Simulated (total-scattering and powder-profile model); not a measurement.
# Fe₃Se₄: G(r) from the crystal structure

Fe₃Se₄ in the monoclinic space group C2/m, a = 12.704 Å, b = 3.541 Å, c = 6.208 Å and β = 117.4°. Total scattering of X-rays by this structure would give the G(r) below, computed and cut at Q = 25 Å⁻¹.

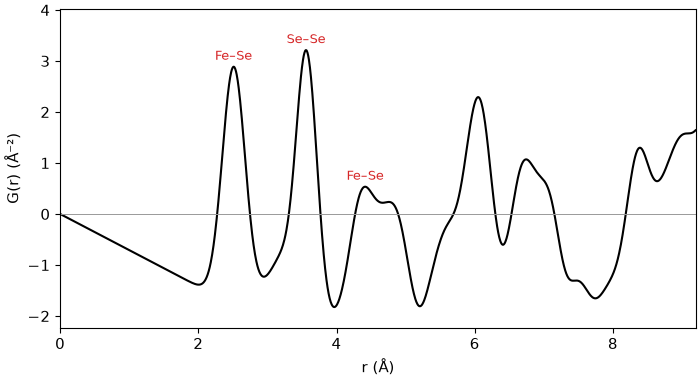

Fe–Se pairs make the first peak, at 2.51 Å. In the structure Fe has on average six Se neighbours at 2.42 to 2.61 Å. Next come Fe–Fe pairs at 2.92 Å. Below the first distance there are no pairs, so G(r) falls along −4πρ₀r, here with ρ₀ = 0.056 atoms/Å³.
